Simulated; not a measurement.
Ca: single-point calculation

System: Ca (P6₃/mmc, 2 atoms in the cell).
Method: DFT PBEsol, scalar-relativistic, plane waves, PAW, no spin polarisation.

The structure derives from an entry of the Crystallography Open Database.

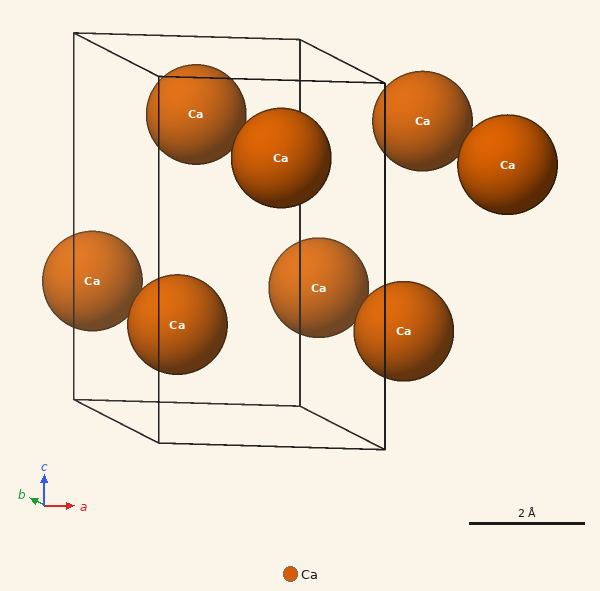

The input geometry (spheres-only view of the cell of the calculation, repeated 2 × 2 × 1, seen slightly off an axis). An atom can appear more than once, as a periodic image.

**Summary**

| quantity | value |
| --- | --- |
| outcome | converged |
| space group (tolerance 0.01 Å) | P6₃/mmc (194) |
| electrons treated | 20 |
| free energy | −3587.4027 eV |
| Fermi energy | 4.515 eV |
| gap on the k-point mesh | none (metallic) |
| pressure | −1.44 GPa |
| largest force (length of the vector) | under 0.001 eV/Å |
| hardware | 4 threads of Intel Xeon (Sapphire Rapids), 32 GiB of memory available, shared host |
| peak memory | 0.37 GiB |

**Input file**
```yaml
crystal:
  lattice:
    - [3.9799995206, 0.0, 0.0]
    - [-1.9899997603, 3.4467806919, 0.0]
    - [0.0, 0.0, 6.52]
  atoms:
    - { symbol: Ca, position: [0.3333333333, 0.6666666667, 0.25] }
    - { symbol: Ca, position: [0.6666666667, 0.3333333333, 0.75] }
basis:
  ecutwfc: 420
kpoints:
  mp_grid: { grid: [6, 6, 4] }
hamiltonian:
  xc: pbesol
scf:
  occupations: { method: gaussian, width: 0.1 }
output:
  forces: true
  stress: true
  eigenvalues: true
```

Run as:
```bash
dft run input.yaml --threads 4 --pin off --max-ram 10240MiB --backend cpu --events-out ev --progress --plain --runs-dir out
```

**What the program printed**
```
Engine: dft, x86_64-unknown-linux-gnu
Pseudopotentials: kind: paw
Pseudopotential: Ca, paw, valence charge 10, recommended cutoff 420 eV (normal), Ca.paw
Functional definition: PBEsol
  exchange = pbesol_x
  correlation = pbesol_c
Crystal: 2 atoms, lattice volume = 89.443 Å³
Basis set: ecut = 420 eV, 1761 PW (Γ), exchange–correlation on 54×54×90 points (8 copies of the dense FFT grid, shifted against one another)
Bands: 14, of which v1, the nominal top of the filled ones, is band 10 counted from 1 (9 counted from 0)
Symmetry: 24 space group operations
Space group: P63/mmc (ITA 194), of the structure as read, at distance tolerance 4.5e-5 Å
k-points: 21 of 144
Non-local potential: Ca, projectors of the file, l = 0: 3, l = 1: 2, l = 2: 2
PAW form: soft (Blöchl's): semilocal exchange-correlation on the pseudo side does not see the compensation charge
PAW frozen core: Ca, regenerated for the run's functional, and the local potential with it (the file was generated under x = pbe(κ = 0.804, μ = 0.2195149727645171), c = pbe(β = 0.06672455060314922))
PAW one-centre angular grid: Ca, 110 points (default); XC on 64 Gauss nodes
Initial density: superposition of atomic densities (neutral atoms: chi_scale 0, normalization atom), corrected by the library's trained network
Initial wavefunctions: pseudopotential atomic-orbital guess
Functional: x = pbesol(κ = 0.804, μ = 0.12345679012345678), c = pbesol(β = 0.046)
SCF iter   1: F=—  HF=-3587.403685 eV  |F-HF|=—  |Δ(HF+E_count)|=         —  Δρ=2.14e-3  dr2=5.02e-3  ethr=1.77e-3  ⟨swp⟩=7.1  Hψ=1903  notcnv=0
preconditioner: auto → Kerker (q_TF=auto, 2.126 Å⁻¹)  [metal: Δε(μ)=0.044 eV  Ē_g=2.456 eV  σ=0.100 eV  W_gap=0.24  n_scr=22 (ndim 8)  ℏωp=7.9 eV  f_vac=0.000  D(μ)=3.36/eV (n_scr^D=22)]
SCF iter   2: F=—  HF=-3587.403140 eV  |F-HF|=—  |Δ(HF+E_count)|=   5.45e-4  Δρ=1.10e-3  dr2=1.62e-3  ethr=2.51e-5  ⟨swp⟩=2.1  Hψ=610  notcnv=0
SCF iter   3: F=—  HF=-3587.402755 eV  |F-HF|=—  |Δ(HF+E_count)|=   3.85e-4  Δρ=2.91e-4  dr2=1.79e-4  ethr=8.12e-6  ⟨swp⟩=2.6  Hψ=469  notcnv=0
SCF iter   4: F=—  HF=-3587.402713 eV  |F-HF|=—  |Δ(HF+E_count)|=   4.16e-5  Δρ=5.84e-5  dr2=2.24e-6  ethr=8.93e-7  ⟨swp⟩=2.0  Hψ=332  notcnv=0
SCF iter   5: F=—  HF=-3587.402711 eV  |F-HF|=—  |Δ(HF+E_count)|=   2.54e-6  Δρ=1.17e-5  dr2=1.81e-7  ethr=1.12e-8  ⟨swp⟩=2.2  Hψ=494  notcnv=0
SCF iter   6: F=-3587.402711 eV  HF=-3587.402711 eV  |F-HF|=8.80e-10  |Δ(HF+E_count)|=  8.29e-10  Δρ=2.47e-6  dr2=9.57e-9  ethr=5.00e-10  ⟨swp⟩=5.0  Hψ=1212  notcnv=0
SCF 1 converged in 6 iterations: F = -3587.402711 eV  dr2 = 9.57e-9
  greatest PAW one-centre occupation: 0.996 electrons in one spin orbital (limit 2), on the Ca atom at site 1 (counted from 0), in its partial waves of l = 0
```

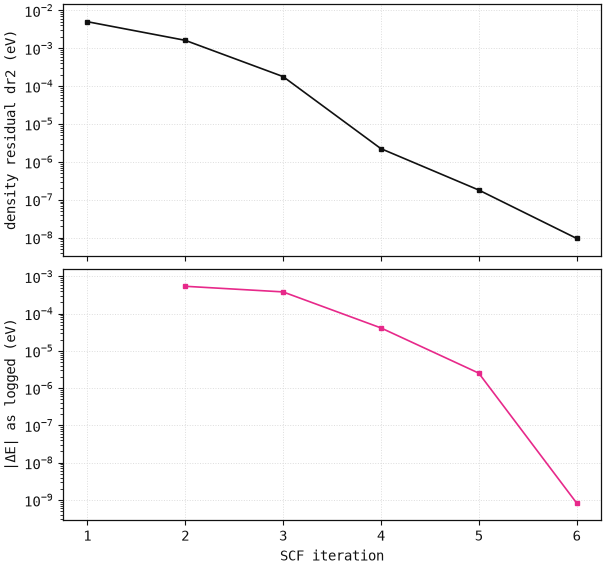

Convergence of the self-consistent field: density residual dr2 and size of the energy change against the SCF iteration. The residual falls at every step.

```
SCF converged after 6 iterations
Free energy (F): -3587.402711 eV
Harris-Foulkes:  -3587.402711 eV  (|F-HF|=8.80e-10)
Internal energy: -3587.385962 eV  (E = F + TS)
E sigma→0 (E₀):  -3587.394336 eV
Entropy (-TS):   -0.016749 eV (-8.375 meV/atom)
Fermi energy:    4.515271 eV
--- Per-component energies (eV) ---
  E_band       = -359.614624
  E_kinetic    = 549.253382
  E_local      = -1733.435643  (includes V_loc(G=0)·N_el)
  E_nonlocal   = 129.195315
  E_hartree    = 580.167092
  E_xc         = -267.792510
  E_vxc        = -335.452959  (∫ρ·V_xc dr)
  E_paw        = -1673.347970  (= ΣΔE_a)
  E_vpaw       = -129.510947  (= ΣTr[D̂ρ^β])
  E_aug_tail   = -0.000012  (compensation charges beyond the density's cutoff)
  E_ewald      = -1171.663205
  E_core_change = 0.237589  (= ΣΔE_core)
  E_smearing   = -0.016749  (= −TS)
  E_closure    = -0.000000  (closes the sum)
  Σ components = -3587.402711   (vs F -3587.402711, Δ=0.00e0)
--- Forces (eV/Å), atoms counted from 1 ---
  atom   1  Ca     0.00000000    -0.00000000    -0.00000000
  atom   2  Ca     0.00000000     0.00000000     0.00000000
  max |Σ_I F_I| component: 6.94e-18 eV/Å
--- Stress (GPa, compression-positive) ---
       -1.549176      -0.000000       0.000000
       -0.000000      -1.549176       0.000000
        0.000000       0.000000      -1.233374
  P = ⅓ Tr σ = -1.4439 GPa (-14.439 kbar)
--- Band table (eV; the first three rows and the last of 21) ---
  k-point 0: bands = ["-37.4864", "-37.4761", "-18.5918", "-18.5054", "-18.5054", "-18.4898", "-18.4898", "-18.4798", "0.5563", "3.4908", "4.2778", "6.7142", "6.7292", "6.7292"]
  k-point 1: bands = ["-37.4849", "-37.4776", "-18.5756", "-18.5032", "-18.5032", "-18.4964", "-18.4921", "-18.4921", "0.8081", "2.5864", "5.0460", "6.4803", "6.6810", "6.6810"]
  k-point 2: bands = ["-37.4812", "-37.4812", "-18.5363", "-18.5363", "-18.4976", "-18.4976", "-18.4976", "-18.4976", "1.5267", "1.5267", "5.8739", "5.8739", "6.7193", "6.7193"]
  k-point 20: bands = ["-37.4733", "-37.4733", "-18.5771", "-18.5771", "-18.5580", "-18.5580", "-18.5044", "-18.5044", "4.6717", "4.6717", "4.8624", "4.8624", "4.9858", "4.9858"]
```
